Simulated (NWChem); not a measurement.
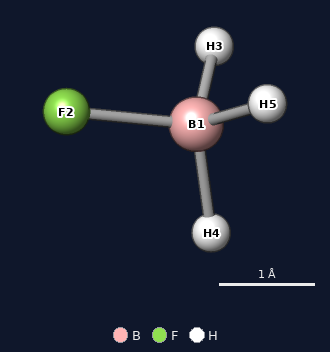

**Figure 1.** The structure as given in the input (ball-and-stick view, seen at a tilt; atoms are numbered from 1 in the order of the input). Bond lengths as drawn: B–F 1.45 Å and B–H 1.23 Å.

## Excited-state calculation of BH$_{3}$F (charge −1) (part 1 of 4)

The run: excited-state calculation of BH$_{3}$F, charge −1, SMILES [BH3-]F. Method and program: TDA (BeckeHandH)/6-31G*, RKS, COSMO-KS solvent pyridine (NWChem 7.3.0).

The geometry comes from this level: GFN2-xTB.

**The program's output**
```
Northwest Computational Chemistry Package (NWChem) 7.3.0
             --------------------------------------------------------

           Job information
           ---------------

    nwchem branch   = 7.3.0
    use scalapack   = T
    input           = nw.nw
    prefix          = nw.
    data base       = ./nw.db
    status          = startup
    nproc           =        1

           Memory information
           ------------------

    heap     =     72089596 doubles =      550.0 Mbytes
    stack    =     72089601 doubles =      550.0 Mbytes
    global   =    144179200 doubles =     1100.0 Mbytes (distinct from heap & stack)
    total    =    288358397 doubles =     2200.0 Mbytes
    verify   = yes
    hardfail = no

           Directory information
           ---------------------

  0 permanent = .
  0 scratch   = .

                                NWChem Input Module
                                -------------------

 Scaling coordinates for geometry "geometry" by  1.889725989
 (inverse scale =  0.529177249)

                             Geometry "geometry" -> ""
                             -------------------------

 Output coordinates in angstroms (scale by  1.889725989 to convert to a.u.)

  No.       Tag          Charge          X              Y              Z
 ---- ---------------- ---------- -------------- -------------- --------------
    1 B                    5.0000    -0.03575000     0.02928000    -0.03389000
    2 F                    9.0000     0.85555000    -0.71791000     0.82697000
    3 H                    1.0000    -1.06734000     0.26421000     0.58810000
    4 H                    1.0000    -0.27456000    -0.65129000    -1.02754000
    5 H                    1.0000     0.52209000     1.07570000    -0.35364000

      Atomic Mass
      -----------

      B                 11.009310
      F                 18.998400
      H                  1.007825

 Effective nuclear repulsion energy (a.u.)      30.2846257418

            Nuclear Dipole moment (a.u.)
            ----------------------------
        X                 Y               Z
 ---------------- ---------------- ----------------
    12.6637908426   -10.6319196652    12.2458023512

            XYZ format geometry
            -------------------
     5
 geometry
 B                    -0.03575000     0.02928000    -0.03389000
 F                     0.85555000    -0.71791000     0.82697000
 H                    -1.06734000     0.26421000     0.58810000
 H                    -0.27456000    -0.65129000    -1.02754000
 H                     0.52209000     1.07570000    -0.35364000

 ==============================================================================
                                internuclear distances
 ------------------------------------------------------------------------------
       center one      |      center two      | atomic units |  angstroms
 ------------------------------------------------------------------------------
    2 F                |   1 B                |     2.73442  |     1.44699
    3 H                |   1 B                |     2.31924  |     1.22729
    4 H                |   1 B                |     2.32025  |     1.22782
    5 H                |   1 B                |     2.32092  |     1.22818
 ------------------------------------------------------------------------------
                         number of included internuclear distances:          4
 ==============================================================================

 ==============================================================================
                                 internuclear angles
 ------------------------------------------------------------------------------
        center 1       |       center 2       |       center 3       |  degrees
 ------------------------------------------------------------------------------
    2 F                |   1 B                |   3 H                |   108.37
    2 F                |   1 B                |   4 H                |   108.36
    2 F                |   1 B                |   5 H                |   108.37
    3 H                |   1 B                |   4 H                |   110.66
    3 H                |   1 B                |   5 H                |   110.53
    4 H                |   1 B                |   5 H                |   110.48
 ------------------------------------------------------------------------------
                            number of included internuclear angles:          6
 ==============================================================================

                      Basis "ao basis" -> "" (cartesian)
                      -----
  [basis functions not shown]

 Summary of "ao basis" -> "" (cartesian)
 ------------------------------------------------------------------------------
       Tag                 Description            Shells   Functions and Types
 ---------------- ------------------------------  ------  ---------------------
 B                           6-31G*                  6       15   3s2p1d
 F                           6-31G*                  6       15   3s2p1d
 H                           6-31G*                  2        2   2s

                                 NWChem DFT Module
                                 -----------------

 Summary of "ao basis" -> "ao basis" (cartesian)
 ------------------------------------------------------------------------------
       Tag                 Description            Shells   Functions and Types
 ---------------- ------------------------------  ------  ---------------------
 B                           6-31G*                  6       15   3s2p1d
 F                           6-31G*                  6       15   3s2p1d
 H                           6-31G*                  2        2   2s

 in cosmo_initialize ...
 calling solv_data for solv:pyridine

 solvent parameters
 solvname_short: pyridine
 solvname_long:  pyridine
 dielec:       12.9780

          ---------------
          -cosmo- solvent
          ---------------
 Cosmo: Klamt-Schuurmann, doi: 10.1039/P29930000799
 SES surface, doi: 10.1002/jcc.540151009, ??
 dielectric constant -eps-     =  12.98
 screen = (eps-1)/(eps+1/2)    =   0.88871
 surface charge correction     = scale

  solvent excluded surface
 --------------------------

 ---------- ATOMIC COORDINATES (A.U.) ------------ VDWR(ANG.) --
     1   -0.06755770    0.05533118   -0.06404281     2.047
     2    1.61675507   -1.35665318    1.56274670     1.720
     3   -2.01698014    0.49928450    1.11134785     1.300
     4   -0.51884317   -1.23075964   -1.94176904     1.300
     5    0.98660704    2.03277825   -0.66828270     1.300
 number of -cosmo- surface points =      503
 molecular surface =     68.467 angstrom**2
 molecular volume  =     49.257 angstrom**3
 G(cav/disp)       =      1.202 kcal/mol
 -lineq- algorithm             =   0
 solvent radius (ang.)         =   0.500
 atomic radii =
 --------------
    1  5.000  2.047
    2  9.000  1.720
    3  1.000  1.300
    4  1.000  1.300
    5  1.000  1.300
 ...... end of -cosmo- initialization ......

  Caching 1-el integrals
  itol2e modified to match energy
  convergence criterion.
  tol_rho modified to match energy
  convergence criterion.

            General Information
            -------------------
          SCF calculation type: DFT
          Wavefunction type:  closed shell.
          No. of atoms     :     5
          No. of electrons :    18
           Alpha electrons :     9
            Beta electrons :     9
          Charge           :    -1
          Spin multiplicity:     1
          Use of symmetry is: off; symmetry adaption is: off
          Maximum number of iterations:  50
          AO basis - number of functions:    36
                     number of shells:    18
          Convergence on energy requested:  1.00D-08
          Convergence on density requested:  1.00D-05
          Convergence on gradient requested:  5.00D-04

              XC Information
              --------------
           Becke half-and-half Method XC Potential
                     Hartree-Fock (Exact) Exchange  0.500
                        Slater Exchange Functional  0.500 local
            Perdew 1991 LDA Correlation Functional  0.500 local

             Grid Information
             ----------------
          Grid used for XC integration:  medium
          Radial quadrature: Mura-Knowles
          Angular quadrature: Lebedev.
          Tag              B.-S. Rad. Rad. Pts. Rad. Cut. Ang. Pts.
          ---              ---------- --------- --------- ---------
          B                   0.85       49           6.0       434
          F                   0.50       49           7.0       434
          H                   0.35       45           7.0       434
          Grid pruning is: on
          Number of quadrature shells:   233
          Spatial weights used:  Erf1

          Convergence Information
          -----------------------
          Convergence aids based upon iterative change in
          total energy or number of iterations.
          Levelshifting, if invoked, occurs when the
          HOMO/LUMO gap drops below (HL_TOL):  1.00D-02
          DIIS, if invoked, will attempt to extrapolate
          using up to (NFOCK): 10 stored Fock matrices.

                    Damping( 0%)  Levelshifting(0.5)       DIIS
                  --------------- ------------------- ---------------
          dE  on:    start            ASAP                start
          dE off:    2 iters         50 iters            50 iters

      Screening Tolerance Information
      -------------------------------
          Density screening/tol_rho:  1.00D-11
          AO Gaussian exp screening on grid/accAOfunc:  18
          CD Gaussian exp screening on grid/accCDfunc:  20
          XC Gaussian exp screening on grid/accXCfunc:  20
          Schwarz screening/accCoul:  1.00D-09

      Superposition of Atomic Density Guess
      -------------------------------------

 Sum of atomic energies:        -125.39311813

 Renormalizing density from      17.00 to     18

      Non-variational initial energy
      ------------------------------

 Total energy =    -130.149996
 1-e energy   =    -246.720405
 2-e energy   =      86.285783
 HOMO         =       0.012566
 LUMO         =       0.482182

   Time after variat. SCF:      0.0
   Time prior to 1st pass:      0.0

 Grid_pts file          = ./nw.gridpts.0
 Record size in doubles =  12289        No. of grid_pts per rec  =   3070
 Max. records in memory =     38        Max. recs in file   = *********

           Memory utilization after 1st SCF pass:
           Heap Space remaining (MW):       38.06            38064012
          Stack Space remaining (MW):       72.09            72089260

   convergence    iter        energy       DeltaE   RMS-Dens  Diis-err    time
 ---------------- ----- ----------------- --------- --------- ---------  ------
     COSMO gas phase
 d= 0,ls=0.0,diis     1   -125.6103222486 -1.56D+02  2.84D-02  1.16D+00     0.1
 d= 0,ls=0.0,diis     2   -125.6509237326 -4.06D-02  1.24D-02  8.69D-01     0.2
 d= 0,ls=0.0,diis     3   -125.7173290208 -6.64D-02  1.65D-03  6.44D-03     0.2
 d= 0,ls=0.0,diis     4   -125.7179894009 -6.60D-04  5.09D-04  6.22D-04     0.3
 d= 0,ls=0.0,diis     5   -125.7180745251 -8.51D-05  5.83D-05  1.59D-06     0.3
 d= 0,ls=0.0,diis     6   -125.7180749174 -3.92D-07  7.72D-06  2.58D-08     0.4
 d= 0,ls=0.0,diis     7   -125.7180749227 -5.31D-09  1.82D-06  7.79D-10     0.4

           Memory utilization after 1st SCF pass:
           Heap Space remaining (MW):       38.06            38061964
          Stack Space remaining (MW):       72.09            72089260

   convergence    iter        energy       DeltaE   RMS-Dens  Diis-err    time
 ---------------- ----- ----------------- --------- --------- ---------  ------
     COSMO solvation phase
 d= 0,ls=0.0,diis     1   -125.8180170290 -9.99D-02  1.55D-03  4.01D-04     0.5
 d= 0,ls=0.0,diis     2   -125.8180519883 -3.50D-05  2.14D-04  8.49D-05     0.6
 d= 0,ls=0.0,diis     3   -125.8180711042 -1.91D-05  1.16D-04  2.94D-06     0.7
 d= 0,ls=0.0,diis     4   -125.8180686451  2.46D-06  1.60D-05  5.04D-07     0.8
 d= 0,ls=0.0,diis     5   -125.8180685188  1.26D-07  6.31D-06  4.21D-08     0.9
 d= 0,ls=0.0,diis     6   -125.8180684846  3.43D-08  3.79D-07  8.68D-11     1.0
 d= 0,ls=0.0,diis     7   -125.8180684765  8.06D-09  4.96D-08  1.91D-12     1.1

         Total DFT energy =     -125.818068476526
      One electron energy =     -243.312364415955
           Coulomb energy =       98.719381333003
    Exchange-Corr. energy =      -15.117845640217
 Nuclear repulsion energy =       30.284625741828

             COSMO energy =        3.608134504816

 Numeric. integr. density =       17.999999855672

     Total iterative time =      1.0s

                                   COSMO solvation results
                                   -----------------------

                 gas phase energy =      -125.718074922694
                 sol phase energy =      -125.818068476526
 (electrostatic) solvation energy =         0.099993553832 (   62.75 kcal/mol)

                       DFT Final Molecular Orbital Analysis
                       ------------------------------------

 Vector    1  Occ=2.000000D+00  E=-2.506806D+01
              MO Center=  8.6D-01, -7.2D-01,  8.3D-01, r^2= 1.2D-02
   Bfn.  Coefficient  Atom+Function         Bfn.  Coefficient  Atom+Function
  ----- ------------  ---------------      ----- ------------  ---------------
    16      0.992518  2 F  s

 Vector    2  Occ=2.000000D+00  E=-6.926312D+00
              MO Center= -3.6D-02,  2.9D-02, -3.4D-02, r^2= 4.1D-02
   Bfn.  Coefficient  Atom+Function         Bfn.  Coefficient  Atom+Function
  ----- ------------  ---------------      ----- ------------  ---------------
     1      0.992602  1 B  s                  2      0.054819  1 B  s

 Vector    3  Occ=2.000000D+00  E=-1.199346D+00
              MO Center=  8.0D-01, -6.7D-01,  7.7D-01, r^2= 3.9D-01
   Bfn.  Coefficient  Atom+Function         Bfn.  Coefficient  Atom+Function
  ----- ------------  ---------------      ----- ------------  ---------------
    17      0.514379  2 F  s                 21      0.468158  2 F  s
    16     -0.228638  2 F  s                  2      0.049468  1 B  s
     1     -0.044100  1 B  s                  3      0.042350  1 B  px
     5      0.040911  1 B  pz                 4     -0.035510  1 B  py
     6      0.032813  1 B  s                 18     -0.032486  2 F  px

 Vector    4  Occ=2.000000D+00  E=-5.313043D-01
              MO Center=  2.9D-01, -2.4D-01,  2.8D-01, r^2= 1.7D+00
   Bfn.  Coefficient  Atom+Function         Bfn.  Coefficient  Atom+Function
  ----- ------------  ---------------      ----- ------------  ---------------
     2      0.255592  1 B  s                 18     -0.232448  2 F  px
    20     -0.224302  2 F  pz                21     -0.219176  2 F  s
    19      0.194790  2 F  py                 1     -0.166647  1 B  s
    22     -0.154053  2 F  px                 6      0.152236  1 B  s
    24     -0.148691  2 F  pz                23      0.129095  2 F  py

 Vector    5  Occ=2.000000D+00  E=-4.155253D-01
              MO Center=  6.2D-01, -5.8D-01,  6.1D-01, r^2= 1.1D+00
   Bfn.  Coefficient  Atom+Function         Bfn.  Coefficient  Atom+Function
  ----- ------------  ---------------      ----- ------------  ---------------
    20      0.432011  2 F  pz                19      0.331796  2 F  py
    24      0.310375  2 F  pz                23      0.238428  2 F  py
    18     -0.137975  2 F  px                 5      0.136446  1 B  pz
     9      0.115085  1 B  pz                 4      0.105239  1 B  py
    22     -0.099129  2 F  px                33     -0.089483  4 H  s

 Vector    6  Occ=2.000000D+00  E=-4.153592D-01
              MO Center=  6.7D-01, -5.0D-01,  6.3D-01, r^2= 1.1D+00
   Bfn.  Coefficient  Atom+Function         Bfn.  Coefficient  Atom+Function
  ----- ------------  ---------------      ----- ------------  ---------------
    18      0.420423  2 F  px                19      0.348815  2 F  py
    22      0.302096  2 F  px                23      0.250622  2 F  py
     3      0.133093  1 B  px                20     -0.133379  2 F  pz
     7      0.111532  1 B  px                 4      0.109855  1 B  py
    24     -0.095815  2 F  pz                 8      0.092684  1 B  py
```

Time and hardware: the NWChem run behind this (5 atoms in its input) took 5.1 s on one thread of AMD EPYC 9R45 (Zen 5). Command: `nwchem nw.nw > nw.out`. The host was shared with other jobs, which can slow a run.
